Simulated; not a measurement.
**The complex Cu_Zn-H in ZnO (P6_3mc) at charge 0**

Aim: the structure, spin and electronic states of Cu_Zn-H in ZnO (P6_3mc) with charge 0. The model is a cell of 96 host atoms with 1 Cu put on a site of the host and 1 H added.

Calculated with an electronic-structure code; plane-wave PAW DFT, LDA; relaxation and single points of a defect supercell.

## Step 1: Starting point

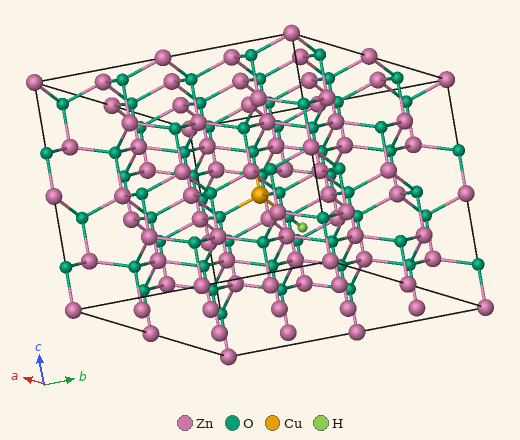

The starting structure, seen from a free direction (zinc pink, oxygen teal, copper orange, hydrogen green). Some periodic images of atoms are drawn too.

The cell holds 97 atoms: 47 Zn, 48 O, 1 Cu and 1 H. Cell: a = 11.040 Å, b = 11.040 Å, c = 10.306 Å, α = 90.0°, β = 90.0°, γ = 120.0°. It derives from ZnO (space group P6_3mc). Nearest the centre at fractional (0.500, 0.333, 0.499): Cu52 at 0.00 Å, O12 at 1.94 Å, O83 at 1.94 Å, O58 at 1.94 Å, O67 at 1.95 Å, H97 at 2.93 Å, Zn3 at 3.17 Å, Zn15 at 3.17 Å.

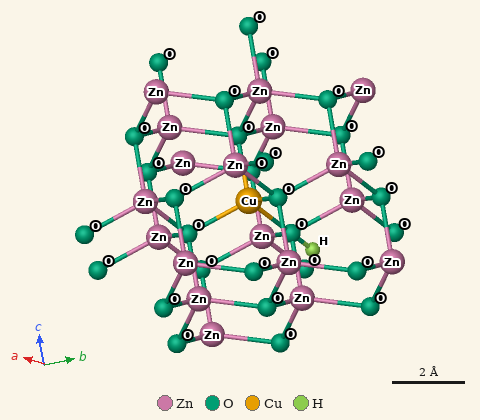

The atoms within 5 Å of the centre.

Screening for the image-charge correction: ε∞ = (5.17, 5.17, 5.22), ε0 = (9.39, 9.39, 10.09), computed on the host (DFPT, PBEsol, on the LDA cell), and a cell off the functional's own equilibrium shifts the ionic part.

The cell's shortest repeat is 10.3 Å.

## Step 2: Relaxation, LDA

Each atom starts 0.05 Å or so off its site in a random direction: a symmetric start keeps its symmetry, and would miss off-centre moves and Jahn–Teller distortions. Forces are taken at the zone centre alone.

Contents of q0.relax_smeared/input.yaml:

```yaml
crystal:
  lattice:
    - [9.5607085, 5.51987751, 0.0]
    - [-9.5607084, 5.51987768, 0.0]
    - [0.0, 0.0, 10.30598739]
  atoms:
    - { symbol: Zn, position: [0.0, 0.16666667, 0.24940358] }
    - { symbol: Zn, position: [0.16666667, 0.0, 0.24940358] }
    - { symbol: Zn, position: [0.33333333, 0.33333333, 0.24940358] }
[... 1 atom line left out ...]
    - { symbol: Zn, position: [0.16666667, 0.16666667, 0.49940358] }
    - { symbol: Zn, position: [0.33333333, 0.0, 0.49940358] }
[... 1 atom line left out ...]
    - { symbol: O, position: [0.16666667, 0.16666667, 0.18859642] }
    - { symbol: O, position: [0.33333333, 0.0, 0.18859642] }
    - { symbol: O, position: [0.0, 0.16666667, 0.43859642] }
    - { symbol: O, position: [0.16666667, 0.0, 0.43859642] }
    - { symbol: O, position: [0.33333333, 0.33333333, 0.43859642] }
[... 1 atom line left out ...]
    - { symbol: Zn, position: [0.16666667, 0.0, 0.74940358] }
    - { symbol: Zn, position: [0.33333333, 0.33333333, 0.74940358] }
[... 4 atom lines left out ...]
    - { symbol: O, position: [0.16666667, 0.16666667, 0.68859642] }
    - { symbol: O, position: [0.33333333, 0.0, 0.68859642] }
[... 2 atom lines left out ...]
    - { symbol: O, position: [0.33333333, 0.33333333, 0.93859642] }
[... 5 atom lines left out ...]
    - { symbol: Zn, position: [0.33333333, 0.5, 0.49940358] }
[... 2 atom lines left out ...]
    - { symbol: O, position: [0.33333333, 0.5, 0.18859642] }
[... 11 atom lines left out ...]
    - { symbol: O, position: [0.33333333, 0.5, 0.68859642] }
[... 3 atom lines left out ...]
    - { symbol: Zn, position: [0.5, 0.16666667, 0.24940358] }
[... 1 atom line left out ...]
    - { symbol: Zn, position: [0.83333333, 0.33333333, 0.24940358] }
    - { symbol: Cu, position: [0.5, 0.33333333, 0.49940358] }
    - { symbol: Zn, position: [0.66666667, 0.16666667, 0.49940358] }
[... 1 atom line left out ...]
    - { symbol: O, position: [0.5, 0.33333333, 0.18859642] }
    - { symbol: O, position: [0.66666667, 0.16666667, 0.18859642] }
[... 1 atom line left out ...]
    - { symbol: O, position: [0.5, 0.16666667, 0.43859642] }
[... 1 atom line left out ...]
    - { symbol: O, position: [0.83333333, 0.33333333, 0.43859642] }
    - { symbol: Zn, position: [0.5, 0.16666667, 0.74940358] }
[... 1 atom line left out ...]
    - { symbol: Zn, position: [0.83333333, 0.33333333, 0.74940358] }
[... 3 atom lines left out ...]
    - { symbol: O, position: [0.5, 0.33333333, 0.68859642] }
    - { symbol: O, position: [0.66666667, 0.16666667, 0.68859642] }
[... 1 atom line left out ...]
    - { symbol: O, position: [0.5, 0.16666667, 0.93859642] }
[... 2 atom lines left out ...]
    - { symbol: Zn, position: [0.5, 0.66666667, 0.24940358] }
    - { symbol: Zn, position: [0.66666667, 0.5, 0.24940358] }
[... 2 atom lines left out ...]
    - { symbol: Zn, position: [0.66666667, 0.66666667, 0.49940358] }
    - { symbol: Zn, position: [0.83333333, 0.5, 0.49940358] }
[... 1 atom line left out ...]
    - { symbol: O, position: [0.66666667, 0.66666667, 0.18859642] }
    - { symbol: O, position: [0.83333333, 0.5, 0.18859642] }
    - { symbol: O, position: [0.5, 0.66666667, 0.43859642] }
    - { symbol: O, position: [0.66666667, 0.5, 0.43859642] }
    - { symbol: O, position: [0.83333333, 0.83333333, 0.43859642] }
    - { symbol: Zn, position: [0.5, 0.66666667, 0.74940358] }
    - { symbol: Zn, position: [0.66666667, 0.5, 0.74940358] }
[... 5 atom lines left out ...]
    - { symbol: O, position: [0.66666667, 0.66666667, 0.68859642] }
    - { symbol: O, position: [0.83333333, 0.5, 0.68859642] }
[... 1 atom line left out ...]
    - { symbol: O, position: [0.66666667, 0.5, 0.93859642] }
[... 1 atom line left out ...]
    - { symbol: H, position: [0.248679, 0.333334, 0.407979] }
  host:
    repeats: [2, 2, 2]
    atoms:
      - { symbol: Zn, position: [0.0, 0.33333333, 0.49880717] }
      - { symbol: Zn, position: [0.33333333, 0.0, 0.49880717] }
      # ... 10 more atoms of the perfect host
basis:
  ecutwfc: 420
  xc_grid: 2
hamiltonian:
  xc: lda
kpoints:
  mp_grid: { grid: [1, 1, 1] }
scf:
  occupations: { method: fermi_dirac, width: 0.01 }
  max_iter: 80
output:
  forces: true
  charged_corrections:
    epsilon: [5.17, 5.17, 5.22]
    static_epsilon: [9.39, 9.39, 10.09]
    defect_position: [0.5, 0.333333, 0.499404]
relax:
  f_tol: 0.01
  max_steps: 80
  random_displacement: { amplitude: 0.05, seed: 3411 }
checkpoint:
  write: "../q0.relax_smeared.run"
  compress: false
  write_wavefunctions: true
  write_every: 100000
```

The run is started by

```sh
dft run input.yaml --threads 4 --pin off --max-ram 7536MiB --backend cpu --events-out ev --progress --plain --runs-dir out
```

Numbers of over 12 decimals in the logs are rounded to 6 here.

The log of the run:

```text
[... repeated set-up lines and file paths are left out, and long positions are rounded to six places ...]
Engine: dft, aarch64-unknown-linux-gnu
Pseudopotentials: kind: paw
Pseudopotential: Zn, paw, valence charge 12, recommended cutoff 420 eV (normal), Zn.paw
Pseudopotential: O, paw, valence charge 6, recommended cutoff 420 eV (normal), O.paw
Pseudopotential: Cu, paw, valence charge 19, recommended cutoff 420 eV (normal), Cu.paw
Pseudopotential: H, paw, valence charge 1, recommended cutoff 420 eV (normal), H.paw
Functional definition: SPW92
  exchange = slater_x
  correlation = pw_c
Crystal: 97 atoms, lattice volume = 1087.775 Å³
Basis set: ecut = 420 eV, 21287 PW (Γ), exchange–correlation on 150×150×144 points (8 copies of the dense FFT grid, shifted against one another)
Bands: 533, of which v1, the nominal top of the filled ones, is band 436 counted from 1 (435 counted from 0)
Symmetry: 1 space group operations
k-points: 1
Non-local potential: Zn, projectors of the file, l = 0: 2, l = 1: 2, l = 2: 3, l = 3: 1
Non-local potential: O, projectors of the file, l = 0: 2, l = 1: 2, l = 2: 1
Non-local potential: Cu, projectors of the file, l = 0: 3, l = 1: 2, l = 2: 3, l = 3: 1
Non-local potential: H, projectors of the file, l = 0: 2, l = 1: 1
PAW form: soft (Blöchl's): semilocal exchange-correlation on the pseudo side does not see the compensation charge
PAW frozen core: Zn, regenerated for the run's functional, and the local potential with it (the file was generated under x = pbe(κ = 0.804, μ = 0.219515), c = pbe(β = 0.066725))
PAW frozen core: O, regenerated for the run's functional, and the local potential with it (the file was generated under x = pbe(κ = 0.804, μ = 0.219515), c = pbe(β = 0.066725))
PAW frozen core: Cu, regenerated for the run's functional, and the local potential with it (the file was generated under x = pbe(κ = 0.804, μ = 0.219515), c = pbe(β = 0.066725))
PAW one-centre angular grid: Zn, 590 points (default); XC on 64 Gauss nodes
PAW one-centre angular grid: O, 110 points (default); XC on 64 Gauss nodes
PAW one-centre angular grid: Cu, 590 points (default); XC on 64 Gauss nodes
PAW one-centre angular grid: H, 110 points (default); XC on 64 Gauss nodes
Initial density: superposition of atomic densities (neutral atoms: chi_scale 0, normalization atom), corrected by the library's trained network
Initial wavefunctions: pseudopotential atomic-orbital guess
Functional: x = slater, c = lda
SCF iter   1: F=—  HF=-185815.228104 eV  |F-HF|=—  |Δ(HF+E_count)|=         —  Δρ=4.45e-2  dr2=2.21e1  ethr=1.77e-3  ⟨swp⟩=6.0  Hψ=2210  notcnv=0
preconditioner: auto → LDOS  [insulator: Δε(μ)=0.065 eV  Ē_g=12.768 eV  σ=0.010 eV  W_gap=0.92  n_scr=332 (ndim 8)  ℏωp=33.1 eV  f_vac=0.029  D(μ)=14.57/eV (n_scr^D=70)  ε∞_Penn≈7.7  β→1.0]
SCF iter   2: F=—  HF=-185819.296829 eV  |F-HF|=—  |Δ(HF+E_count)|=    4.07e0  Δρ=4.25e-2  dr2=1.93e1  ethr=1.77e-3  ⟨swp⟩=2.0  Hψ=1058  notcnv=0  defer=88
SCF iter   3: F=—  HF=-185815.826286 eV  |F-HF|=—  |Δ(HF+E_count)|=    3.47e0  Δρ=2.80e-2  dr2=8.88e0  ethr=1.77e-3  ⟨swp⟩=2.0  Hψ=644  notcnv=0  defer=88
SCF iter   4: F=—  HF=-185814.063485 eV  |F-HF|=—  |Δ(HF+E_count)|=    1.76e0  Δρ=1.60e-2  dr2=3.25e0  ethr=1.02e-3  ⟨swp⟩=2.0  Hψ=889  notcnv=0  defer=88
SCF iter   5: F=—  HF=-185813.706533 eV  |F-HF|=—  |Δ(HF+E_count)|=   3.57e-1  Δρ=1.10e-2  dr2=1.63e0  ethr=3.73e-4  ⟨swp⟩=2.0  Hψ=623  notcnv=0  defer=88
SCF iter   6: F=—  HF=-185813.789384 eV  |F-HF|=—  |Δ(HF+E_count)|=   8.29e-2  Δρ=3.57e-2  dr2=1.48e1  ethr=1.86e-4  ⟨swp⟩=2.0  Hψ=459  notcnv=0  defer=88  recentre
SCF iter   7: F=—  HF=-185813.719908 eV  |F-HF|=—  |Δ(HF+E_count)|=   6.95e-2  Δρ=3.33e-2  dr2=1.41e1  ethr=1.86e-4  ⟨swp⟩=1.0  Hψ=613  notcnv=0  defer=88
SCF iter   8: F=—  HF=-185813.644162 eV  |F-HF|=—  |Δ(HF+E_count)|=   7.57e-2  Δρ=1.06e-2  dr2=1.44e0  ethr=1.86e-4  ⟨swp⟩=2.0  Hψ=461  notcnv=0  defer=88
SCF iter   9: F=—  HF=-185813.592060 eV  |F-HF|=—  |Δ(HF+E_count)|=   5.21e-2  Δρ=8.91e-3  dr2=1.01e0  ethr=1.66e-4  ⟨swp⟩=1.0  Hψ=613  notcnv=0  defer=88
SCF iter  10: F=—  HF=-185813.564917 eV  |F-HF|=—  |Δ(HF+E_count)|=   2.71e-2  Δρ=5.22e-3  dr2=2.26e-1  ethr=1.16e-4  ⟨swp⟩=1.0  Hψ=445  notcnv=0  defer=88
SCF iter  11: F=—  HF=-185813.569039 eV  |F-HF|=—  |Δ(HF+E_count)|=   4.12e-3  Δρ=6.69e-3  dr2=5.80e-1  ethr=2.59e-5  ⟨swp⟩=1.0  Hψ=445  notcnv=0  defer=88
SCF iter  12: F=—  HF=-185813.565320 eV  |F-HF|=—  |Δ(HF+E_count)|=   3.72e-3  Δρ=5.99e-3  dr2=4.54e-1  ethr=2.59e-5  ⟨swp⟩=1.0  Hψ=445  notcnv=0  defer=88
SCF iter  13: F=—  HF=-185813.559391 eV  |F-HF|=—  |Δ(HF+E_count)|=   5.93e-3  Δρ=9.82e-4  dr2=4.23e-3  ethr=2.59e-5  ⟨swp⟩=1.0  Hψ=445  notcnv=0  defer=88
SCF iter  14: F=—  HF=-185813.560641 eV  |F-HF|=—  |Δ(HF+E_count)|=   1.25e-3  Δρ=3.80e-3  dr2=1.84e-1  ethr=4.85e-7  ⟨swp⟩=2.0  Hψ=616  notcnv=0  defer=88
SCF iter  15: F=—  HF=-185813.559242 eV  |F-HF|=—  |Δ(HF+E_count)|=   1.40e-3  Δρ=1.63e-3  dr2=3.44e-2  ethr=4.85e-7  ⟨swp⟩=2.0  Hψ=446  notcnv=0  defer=88
SCF iter  16: F=—  HF=-185813.559014 eV  |F-HF|=—  |Δ(HF+E_count)|=   2.28e-4  Δρ=2.00e-4  dr2=3.61e-4  ethr=4.85e-7  ⟨swp⟩=1.0  Hψ=445  notcnv=0  defer=88
SCF iter  17: F=—  HF=-185813.560579 eV  |F-HF|=—  |Δ(HF+E_count)|=   1.56e-3  Δρ=5.33e-4  dr2=3.40e-3  ethr=4.14e-8  ⟨swp⟩=2.0  Hψ=446  notcnv=0  defer=88
SCF iter  18: F=—  HF=-185813.560566 eV  |F-HF|=—  |Δ(HF+E_count)|=   1.34e-5  Δρ=4.27e-4  dr2=2.31e-3  ethr=4.14e-8  ⟨swp⟩=2.0  Hψ=450  notcnv=0  defer=88
SCF iter  19: F=—  HF=-185813.560553 eV  |F-HF|=—  |Δ(HF+E_count)|=   1.24e-5  Δρ=1.43e-4  dr2=2.67e-4  ethr=4.14e-8  ⟨swp⟩=1.0  Hψ=445  notcnv=0  defer=88
SCF iter  20: F=—  HF=-185813.560552 eV  |F-HF|=—  |Δ(HF+E_count)|=   1.44e-6  Δρ=2.89e-5  dr2=1.10e-5  ethr=3.06e-8  ⟨swp⟩=1.0  Hψ=445  notcnv=0  defer=88
SCF iter  21: F=—  HF=-185813.560552 eV  |F-HF|=—  |Δ(HF+E_count)|=   2.06e-8  Δρ=4.02e-5  dr2=2.04e-5  ethr=1.26e-9  ⟨swp⟩=2.0  Hψ=604  notcnv=0  defer=88
SCF iter  22: F=-185813.560549 eV  HF=-185813.560552 eV  |F-HF|=2.22e-6  |Δ(HF+E_count)|=   1.12e-7  Δρ=1.34e-5  dr2=2.26e-6  ethr=2.87e-10  ⟨swp⟩=3.0  Hψ=1431  notcnv=0
SCF 1 converged in 22 iterations: F = -185813.560549 eV  dr2 = 2.26e-6
  greatest PAW one-centre occupation: 1.000 electrons in one spin orbital (limit 2), on the Cu atom at site 51 (counted from 0), in its partial waves of l = 0
relax step   1: F+E_penalty+E_count = -185813.56054942 eV  Δ(F+E_penalty+E_count) = +0.000e0 eV  max|allowed force component| = 2.756e0 eV/Å  Δτ_max = 0.0000 Å  (22 SCF iters, dr2 threshold 2.50e-6 eV, accepted)
[... the SCF cycles and remarks between the steps are left out from here to the last step ...]
relax step   2: F+E_penalty+E_count = -185815.05574217 eV  Δ(F+E_penalty+E_count) = -1.495e0 eV  max|allowed force component| = 1.559e0 eV/Å  Δτ_max = 0.0883 Å  (15 SCF iters, dr2 threshold 1.00e-4 eV, accepted)
relax step   3: F+E_penalty+E_count = -185816.28359824 eV  Δ(F+E_penalty+E_count) = -1.228e0 eV  max|allowed force component| = 8.569e-1 eV/Å  Δτ_max = 0.1955 Å  (16 SCF iters, dr2 threshold 1.00e-4 eV, accepted)
relax step   4: F+E_penalty+E_count = -185816.47821965 eV  Δ(F+E_penalty+E_count) = -1.946e-1 eV  max|allowed force component| = 6.949e-1 eV/Å  Δτ_max = 0.2000 Å  (11 SCF iters, dr2 threshold 1.00e-4 eV, accepted)
relax step   5: F+E_penalty+E_count = -185816.61585788 eV  Δ(F+E_penalty+E_count) = -1.376e-1 eV  max|allowed force component| = 5.256e-1 eV/Å  Δτ_max = 0.1962 Å  (11 SCF iters, dr2 threshold 1.00e-4 eV, accepted)
relax step   6: F+E_penalty+E_count = -185816.67163002 eV  Δ(F+E_penalty+E_count) = -5.577e-2 eV  max|allowed force component| = 3.016e-1 eV/Å  Δτ_max = 0.1947 Å  (8 SCF iters, dr2 threshold 1.00e-4 eV, accepted)
relax step   7: F+E_penalty+E_count = -185816.70002809 eV  Δ(F+E_penalty+E_count) = -2.840e-2 eV  max|allowed force component| = 1.055e-1 eV/Å  Δτ_max = 0.0554 Å  (8 SCF iters, dr2 threshold 3.00e-5 eV, accepted)
relax step   8: F+E_penalty+E_count = -185816.70516684 eV  Δ(F+E_penalty+E_count) = -5.139e-3 eV  max|allowed force component| = 1.049e-1 eV/Å  Δτ_max = 0.0740 Å  (9 SCF iters, dr2 threshold 1.36e-6 eV, accepted)
relax step   9: F+E_penalty+E_count = -185816.70811320 eV  Δ(F+E_penalty+E_count) = -2.946e-3 eV  max|allowed force component| = 1.004e-1 eV/Å  Δτ_max = 0.0294 Å  (8 SCF iters, dr2 threshold 1.35e-6 eV, accepted)
relax step  10: F+E_penalty+E_count = -185816.70873460 eV  Δ(F+E_penalty+E_count) = -6.214e-4 eV  max|allowed force component| = 6.227e-3 eV/Å  Δτ_max = 0.0083 Å  (6 SCF iters, dr2 threshold 9.24e-6 eV, accepted)
iter 1 solved again at ethr=2.97e-10 eV; its pass at ethr=3.10e-3 eV (dr2=2.59e-6 eV) is discarded
SCF iter   1: F=—  HF=-185816.708737 eV  |F-HF|=—  |Δ(HF+E_count)|=         —  Δρ=1.42e-5  dr2=2.56e-6  ethr=2.97e-10  ⟨swp⟩=1.0  Hψ=1478  notcnv=0  defer=88
SCF iter   2: F=—  HF=-185816.708738 eV  |F-HF|=—  |Δ(HF+E_count)|=   1.31e-6  Δρ=5.09e-5  dr2=2.58e-5  ethr=2.93e-10  ⟨swp⟩=2.0  Hψ=881  notcnv=0  defer=88  recentre
SCF iter   3: F=—  HF=-185816.708737 eV  |F-HF|=—  |Δ(HF+E_count)|=   1.47e-6  Δρ=5.34e-6  dr2=5.19e-7  ethr=2.93e-10  ⟨swp⟩=2.0  Hψ=881  notcnv=0  defer=88
SCF iter   4: F=-185816.708737 eV  HF=-185816.708737 eV  |F-HF|=5.62e-8  |Δ(HF+E_count)|=   5.46e-8  Δρ=1.62e-6  dr2=7.62e-8  ethr=1.15e-11  ⟨swp⟩=3.0  Hψ=1696  notcnv=0
SCF 11 converged in 4 iterations: F = -185816.708737 eV  dr2 = 7.62e-8
relax step  11: F+E_penalty+E_count = -185816.70873684 eV  Δ(F+E_penalty+E_count) = -2.234e-6 eV  max|allowed force component| = 5.932e-3 eV/Å  Δτ_max = 0.0000 Å  (4 SCF iters, accepted)
NSCF: frozen V_eff on 1 k-points
the band table was solved once a step of the walk had ended and its energy, with any forces and stress, was formed, with the checks that follow a solve (1737 applications of the Hamiltonian). They found nothing against the state; [...]
SCF converged after 4 iterations
Free energy (F): -185816.708737 eV
Harris-Foulkes:  -185816.708737 eV  (|F-HF|=5.62e-8)
Internal energy: -185816.708737 eV  (E = F + TS)
E sigma→0 (E₀):  -185816.708737 eV
Fermi energy:    8.308241 eV
--- Per-component energies (eV) ---
  E_band       = 1171.403335
  E_kinetic    = 14881.584790
  E_local      = -98216.352483  (includes V_loc(G=0)·N_el)
  E_nonlocal   = 32041.676420
  E_hartree    = 40390.040440
  E_xc         = -9916.427602
  E_vxc        = -7080.938047  (∫ρ·V_xc dr)
  E_paw        = -91388.982237  (= ΣΔE_a)
  E_vpaw       = -21234.743825  (= ΣTr[D̂ρ^β])
  E_aug_tail   = 0.103861  (compensation charges beyond the density's cutoff)
  E_ewald      = -73686.639459
  E_core_change = 78.287534  (= ΣΔE_core)
  E_smearing   = -0.000000  (= −TS)
  E_closure    = 0.000000  (closes the sum)
  Σ components = -185816.708737   (vs F -185816.708737, Δ=0.00e0)
--- Forces (eV/Å), atoms counted from 1 ---
  atom   1  Zn     0.00131015     0.00074318     0.00095136
  atom   2  Zn     0.00097192     0.00177349     0.00108984
  atom   3  Zn     0.00075383    -0.00043788     0.00080645
  [... 8 atoms left out ...]
  atom  12  O      0.00019511    -0.00195896    -0.00304307
  [... 2 atoms left out ...]
  atom  15  Zn    -0.00119270     0.00079741    -0.00064686
  [... 36 atoms left out ...]
  atom  52  Cu     0.00020222     0.00476551    -0.00256325
  [... 5 atoms left out ...]
  atom  58  O      0.00356728    -0.00441757    -0.00014886
  [... 8 atoms left out ...]
  atom  67  O      0.00079995    -0.00531169    -0.00254808
  [... 6 atoms left out ...]
  atom  74  Zn     0.00007677    -0.00185316    -0.00132156
  [... 8 atoms left out ...]
  atom  83  O     -0.00048934    -0.00174419    -0.00101363
  [... 2 atoms left out ...]
  atom  86  Zn    -0.00017382    -0.00011133     0.00320001
  [... 10 atoms left out ...]
  atom  97  H     -0.00161544     0.00319378     0.00164250
  max |Σ_I F_I| component: 2.54e-5 eV/Å
--- Band table (eV) ---
  k-point 0: bands = ["-102.4006", "-60.4870", "-60.1582", "-60.0659", [... 525 left out ...] "17.0794", "17.1104", "17.2942", "17.3804"]
--- Relaxed structure (11 steps of the walk, 11 accepted, 0 SCFs on fresh bases) ---
  F+E_penalty+E_count = -185816.70873684 eV   max|allowed force component| = 5.932e-3 eV/Å
  atoms:
    - { symbol: Zn, position: [-0.001222, 0.164422, 0.248135] }
    - { symbol: Zn, position: [0.167727, -0.000338, 0.248398] }
    - { symbol: Zn, position: [0.337821, 0.332997, 0.235057] }
    [... 8 atoms left out ...]
    - { symbol: O, position: [0.287453, 0.332649, 0.422219] }
    [... 2 atoms left out ...]
    - { symbol: Zn, position: [0.328723, 0.330706, 0.751223] }
    [... 36 atoms left out ...]
    - { symbol: Cu, position: [0.551733, 0.367839, 0.532678] }
    [... 5 atoms left out ...]
    - { symbol: O, position: [0.502119, 0.178317, 0.443652] }
    [... 8 atoms left out ...]
    - { symbol: O, position: [0.492834, 0.324027, 0.701672] }
    [... 6 atoms left out ...]
    - { symbol: Zn, position: [0.668668, 0.499933, 0.240407] }
    [... 8 atoms left out ...]
    - { symbol: O, position: [0.675935, 0.508125, 0.426140] }
    [... 2 atoms left out ...]
    - { symbol: Zn, position: [0.666319, 0.498260, 0.749580] }
    [... 10 atoms left out ...]
    - { symbol: H, position: [0.200839, 0.333414, 0.397480] }
```

Wall time 6.6 min (4 threads of Arm Neoverse N1, shared host); peak memory 2 GiB.

[end of part 1 of 2]

[Logs are printed without paths, hosts, clocks, repeated set-up lines and the standing remarks that a program may print on its own settings, such as how far it seeks lower states.]

[Hosts, paths, dates, database ids (printed as entryN), source tags and the programs' standing remarks are cut or masked in the printed files.]

[A defect's name tells the site on which it was built; relaxed atoms can leave that site.]

[For some hosts the program warned that the k-mesh of the response run may be too coarse for force constants and the static dielectric constant; such warnings are not shown here.]
